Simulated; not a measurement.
# HO− (singlet): correlated methods under varied settings

Aim: run HO− (singlet) at one geometry under a spread of methods and options, and see what each costs and gives.

The runs use an electronic-structure code, Gaussian basis; the settings change from run to run.

19 further runs of the same task are left out: 5 that didn't finish, 14 set aside as unsound or not needed. Runs told in other sessions of the task aren't counted.

**1. The system**

The geometry is a PBE0/def2-TZVPD stationary point (not a proven minimum) of the parent state, kept for this charge and spin.

2 atoms, charge -1, spin multiplicity 1.

Atoms are counted from 1 here; the program's logs count them from 0.

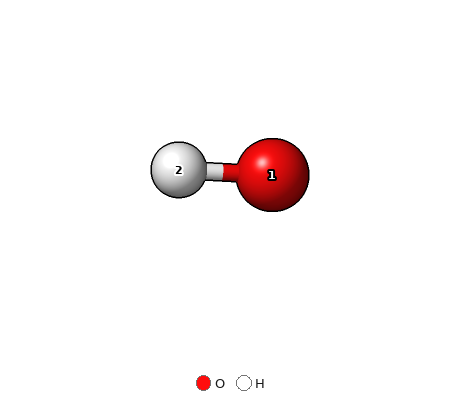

The geometry (oxygen red, hydrogen white); atoms are numbered from 1 in the order of the file.

Geometry (Å):

```
O     0.0000    0.0000    0.0000
H     0.0000    0.0000    1.0060
```

**2. MRCISD+Q(2,4)/aug-cc-pVDZ**

Contents of in.yaml:

```yaml
crystal:
  periodic: [false, false, false]
  atoms:
    - {symbol: O, position_ang: [0.000000, 0.000000, 0.000000]}
    - {symbol: H, position_ang: [0.000000, 0.000000, 1.006000]}
basis:
  gaussian: {orbitals: aug-cc-pVDZ}
total_charge: -1
correlation: {method: fic_mrcisd_q, electrons: valence, active_space: {window: {electrons: 2, orbitals: 4}}}
accuracy: high
```

Launch:

```console
> dft run in.yaml --threads 1 --pin off --events-out ev --progress --plain --max-ram 2393MiB
```

What it wrote, cut to the lines that bear on the results:

```text
Functional definition: HF
  name "HF"
  cite "Fock, Z. Phys. 61, 126 (1930) doi:10.1007/BF01340294"
  parent pbe
[...]
522 factors; integrals over basis functions are off by at most 3.1e-9 eV
[...]
mean field -2051.54756285 eV, -75.3929823458 hartree, gradient 3.9e-8 eV, S^2 0.000000; 0 other end points of the search recorded, 0 dependent functions left out
reference -2051.54756285 eV, -75.3929823458 hartree; 5, 5 occupied and 27, 27 virtual orbitals, 522 factors
state -2052.37341604 eV, -75.4233318907 hartree
contracted CI cycle   1: correlation 0.00000000 eV, 0.0000000000 hartree, residual 2.48e1 eV
contracted CI cycle   2: correlation -5.18617100 eV, -0.1905882689 hartree, residual 5.22e0 eV
contracted CI cycle   3: correlation -5.49117718 eV, -0.2017970395 hartree, residual 1.59e0 eV
contracted CI cycle   4: correlation -5.52293306 eV, -0.2029640463 hartree, residual 5.13e-1 eV
contracted CI cycle   5: correlation -5.52641978 eV, -0.2030921810 hartree, residual 1.75e-1 eV
contracted CI cycle   6: correlation -5.52680418 eV, -0.2031063073 hartree, residual 6.41e-2 eV
contracted CI cycle   7: correlation -5.52686006 eV, -0.2031083611 hartree, residual 2.69e-2 eV
contracted CI cycle   8: correlation -5.52687095 eV, -0.2031087611 hartree, residual 1.14e-2 eV
contracted CI cycle   9: correlation -5.52687268 eV, -0.2031088247 hartree, residual 4.16e-3 eV
contracted CI cycle  10: correlation -5.52687291 eV, -0.2031088330 hartree, residual 1.63e-3 eV
[...]
contracted CI cycle   6: correlation -5.71235475 eV, -0.2099251651 hartree, residual 1.44e-1 eV
contracted CI cycle   7: correlation -5.71260794 eV, -0.2099344695 hartree, residual 6.09e-2 eV
contracted CI cycle   8: correlation -5.71265478 eV, -0.2099361909 hartree, residual 2.44e-2 eV
contracted CI cycle   9: correlation -5.71266276 eV, -0.2099364841 hartree, residual 9.75e-3 eV
contracted CI cycle  10: correlation -5.71266404 eV, -0.2099365312 hartree, residual 4.17e-3 eV
contracted CI cycle  11: correlation -5.71266427 eV, -0.2099365399 hartree, residual 1.90e-3 eV
contracted CI cycle  12: correlation -5.71266432 eV, -0.2099365416 hartree, residual 7.91e-4 eV
contracted CI cycle  13: correlation -5.71266433 eV, -0.2099365419 hartree, residual 3.35e-4 eV
contracted CI cycle  14: correlation -5.71266433 eV, -0.2099365420 hartree, residual 1.44e-4 eV
contracted CI cycle  15: correlation -5.71266433 eV, -0.2099365420 hartree, residual 6.09e-5 eV
contracted CI cycle  16: correlation -5.71266433 eV, -0.2099365420 hartree, residual 2.48e-5 eV
contracted CI cycle  17: correlation -5.71266433 eV, -0.2099365420 hartree, residual 1.01e-5 eV
contracted CI cycle  18: correlation -5.71266433 eV, -0.2099365420 hartree, residual 4.08e-6 eV
contracted CI cycle  19: correlation -5.71266433 eV, -0.2099365420 hartree, residual 1.67e-6 eV
state -2052.16436346 eV, -75.4156493503 hartree; corrected -2058.27940142 eV, -75.6403728503 hartree
state -2052.16436346 eV, -75.4156493503 hartree; corrected -2058.27940142 eV, -75.6403728503 hartree
WARN: the results are in doubt because another end's mean lies 0.209 eV lower, and its corrected mean 0.003 eV higher
Total energy: -2058.27940142 eV, -75.6403728503 hartree
In doubt: another end's mean lies 0.209 eV lower, and its corrected mean 0.003 eV higher
```

It took 2.7 s on 1 thread of Intel Xeon at 2.80GHz, shared host.

From the report: 16 determinants; active occupations 1.98, 0.02, 0.00, 0.00. The program marks this result as in doubt; its last lines say why.

**3. BCCD on RHF/cc-pVDZ**

Contents of in.yaml:

```yaml
crystal:
  periodic: [false, false, false]
  atoms:
    - {symbol: O, position_ang: [0.000000, 0.000000, 0.000000]}
    - {symbol: H, position_ang: [0.000000, 0.000000, 1.006000]}
basis:
  gaussian: {orbitals: cc-pVDZ}
total_charge: -1
magnetization: {spin_polarized: false}
correlation: {method: bccd, electrons: valence}
accuracy: high
output: {forces: true}
```

Launched as before.

What it wrote, cut to the lines that bear on the results:

```text
Functional definition: HF
  name "HF"
  cite "Fock, Z. Phys. 61, 126 (1930) doi:10.1007/BF01340294"
  parent pbe
[...]
304 factors; integrals over basis functions are off by at most 2.8e-9 eV
[...]
mean field -2049.81781125 eV, -75.3294151472 hartree, gradient 1.7e-8 eV, S^2 0.000000; 0 other end points of the search recorded, 0 dependent functions left out
1 core orbitals not correlated: weight in the atoms' cores, before any rotation towards them, 1.000 or more for the frozen orbitals, at most 0.000 for the correlated occupied ones
reference -2049.81781125 eV, -75.3294151472 hartree; 4, 4 occupied and 14, 14 virtual orbitals, 304 factors
second order -5.32686627 eV of doubles, -0.00000000 eV of singles
cycle   1  -5.42115911 eV  change   -9.4e-2 eV  update   3.3e-2
[...]
cycle  18  -5.53125517 eV  change  -3.7e-10 eV  update  5.2e-10
[...]
Total energy: -2055.34906642 eV, -75.5326850253 hartree
Atom 0 at     0.000000     0.000000     0.000000 Å, force    -0.000000     0.000000     0.845069 eV/Å
Atom 1 at     0.000000     0.000000     1.006000 Å, force     0.000000    -0.000000    -0.845069 eV/Å
Dipole moment:    -0.000000     0.000000     0.235387 e Å
```

It took 0.3 s on 1 thread of Intel Xeon at 2.80GHz, shared host.

From the report: correlation -5.5313 eV; largest double amplitude 0.06.

**4. BCCD on RHF/6-31G**

Contents of in.yaml:

```yaml
crystal:
  periodic: [false, false, false]
  atoms:
    - {symbol: O, position_ang: [0.000000, 0.000000, 0.000000]}
    - {symbol: H, position_ang: [0.000000, 0.000000, 1.006000]}
basis:
  gaussian: {orbitals: 6-31G}
total_charge: -1
magnetization: {spin_polarized: false}
correlation: {method: bccd, electrons: valence, diis_vectors: 1}
```

The command is unchanged.

What it wrote, cut to the lines that bear on the results:

```text
Functional definition: HF
  name "HF"
  cite "Fock, Z. Phys. 61, 126 (1930) doi:10.1007/BF01340294"
  parent pbe
[...]
107 factors; integrals over basis functions are off by at most 3.6e-4 eV
[...]
mean field -2049.32458329 eV, -75.3112893537 hartree, gradient 6.5e-6 eV, S^2 0.000000; 0 other end points of the search recorded, 0 dependent functions left out
1 core orbitals not correlated: weight in the atoms' cores, before any rotation towards them, 1.000 or more for the frozen orbitals, at most 0.000 for the correlated occupied ones
reference -2049.32458329 eV, -75.3112893537 hartree; 4, 4 occupied and 6, 6 virtual orbitals, 107 factors
second order -3.43740736 eV of doubles, -0.00000000 eV of singles
cycle   1  -3.46328568 eV  change   -2.6e-2 eV  update   3.3e-2
[...]
cycle   8  -3.56560499 eV  change    1.4e-8 eV  update   7.9e-6
Total energy: -2052.89018827 eV, -75.4423229200 hartree
```

Wall time 0.12 s (1 thread of Intel Xeon at 2.80GHz, shared host).

From the report: correlation -3.5656 eV; largest double amplitude 0.07.

**5. CCSDT(Q)/B on UHF/6-31G**

Changes to in.yaml since step 4:

```diff
@@ -8,3 +8,5 @@
 total_charge: -1
-magnetization: {spin_polarized: false}
-correlation: {method: bccd, electrons: valence, diis_vectors: 1}
+magnetization: {spin_polarized: true, initial_magnetization: 0}
+hamiltonian: {pseudopotentials: {relativity: none}}
+correlation: {method: ccsdt_q_b, electrons: outside_noble_gas}
+accuracy: high
```

Same command.

What it wrote, cut to the lines that bear on the results:

```text
Functional definition: HF
  name "HF"
  cite "Fock, Z. Phys. 61, 126 (1930) doi:10.1007/BF01340294"
  parent pbe
[...]
171 factors; integrals over basis functions are off by at most 2.7e-9 eV
[...]
mean field -2049.32459227 eV, -75.3112896837 hartree, gradient 1.2e-8 eV, S^2 0.000000; 0 other end points of the search recorded, 0 dependent functions left out
1 core orbitals not correlated: weight in the atoms' cores, before any rotation towards them, 1.000 or more for the frozen orbitals, at most 0.000 for the correlated occupied ones
reference -2049.32459227 eV, -75.3112896837 hartree; 4, 4 occupied and 6, 6 virtual orbitals, 171 factors
second order -3.43748729 eV of doubles, -0.00000000 eV of singles
cycle   1  -3.45995123 eV  change   -2.2e-2 eV  update   3.5e-2
[...]
cycle  18  -3.59656631 eV  change  -3.2e-10 eV  update  3.2e-10
perturbative correction -0.01428554 eV, -0.0005249838 hartree
Total energy: -2052.93544411 eV, -75.4439860415 hartree
```

Run time: 2.2 s. Hardware: 1 thread of Intel Xeon at 2.80GHz, shared host.

From the report: ⟨S²⟩ of the determinant 0.000 (pure singlet: 0.00); correlation -3.6109 eV; T1 0.005; largest double amplitude 0.08.

**6. CCSDT(Q)/B on RHF/aug-cc-pVDZ**

Contents of in.yaml:

```yaml
crystal:
  periodic: [false, false, false]
  atoms:
    - {symbol: O, position_ang: [0.000000, 0.000000, 0.000000]}
    - {symbol: H, position_ang: [0.000000, 0.000000, 1.006000]}
basis:
  gaussian: {orbitals: aug-cc-pVDZ, point_charges: [{charge: 1.00, position_ang: [3.184, 0.962, -0.831]}]}
total_charge: -1
magnetization: {spin_polarized: false}
correlation: {method: ccsdt_q_b, electrons: valence}
output: {forces: true}
```

The command is unchanged.

What it wrote, cut to the lines that bear on the results:

```text
Functional definition: HF
  name "HF"
  cite "Fock, Z. Phys. 61, 126 (1930) doi:10.1007/BF01340294"
  parent pbe
[...]
485 factors; integrals over basis functions are off by at most 1.4e-7 eV
[...]
mean field -2056.01304197 eV, -75.5570856765 hartree, gradient 2.0e-6 eV, S^2 0.000000; 0 other end points of the search recorded, 0 dependent functions left out
1 core orbitals not correlated: weight in the atoms' cores, before any rotation towards them, 1.000 or more for the frozen orbitals, at most 0.000 for the correlated occupied ones
reference -2056.01304197 eV, -75.5570856765 hartree; 4, 4 occupied and 27, 27 virtual orbitals, 485 factors
second order -6.67356047 eV of doubles, -0.00000000 eV of singles
cycle   1  -6.32415520 eV  change    3.5e-1 eV  update   1.3e-1
[...]
cycle  18  -6.86563267 eV  change   -1.8e-7 eV  update   4.8e-7
perturbative correction -0.02012923 eV, -0.0007397356 hartree
[...]
Total energy: -2062.89880386 eV, -75.8101327588 hartree
Atom 0 at     0.000000     0.000000     0.000000 Å, force     1.423379     0.430054     1.044525 eV/Å
Atom 1 at     0.000000     0.000000     1.006000 Å, force     0.003701     0.001118    -1.418152 eV/Å
Dipole moment:    -0.284004    -0.085808     0.355220 e Å
```

It took 19 s on 1 thread of Intel Xeon at 2.80GHz, shared host; peak memory 0.4 GiB.

From the report: correlation -6.8858 eV; T1 0.029; largest double amplitude 0.05.

**7. All runs side by side**

 † marks a result that the program doubts.

```tsv
level	correlated	functions	energy (eV)	time
MRCISD+Q(2,4)/aug-cc-pVDZ †	valence	32	-2058.2794	2.7 s
BCCD on RHF/cc-pVDZ	valence	19	-2055.3491	0.3 s
BCCD on RHF/6-31G	valence	11	-2052.8902	0.12 s
CCSDT(Q)/B on UHF/6-31G	outside noble gas	11	-2052.9354	2.2 s
CCSDT(Q)/B on RHF/aug-cc-pVDZ (beside a point charge)	valence	32	-2062.8988	19 s
```

**8. Results**

| quantity | value |
| --- | --- |
| runs | 5 |
| quickest | BCCD on RHF/6-31G, 0.12 s |
| slowest | CCSDT(Q)/B on RHF/aug-cc-pVDZ (beside a point charge), 19 s |

In words: Total energies in different bases, with other cores or another treatment of relativity can't be set against each other. CCSDT(Q)/B on RHF/aug-cc-pVDZ (beside a point charge) took 158 times as long as BCCD on RHF/6-31G; the jobs differ in more than the method.
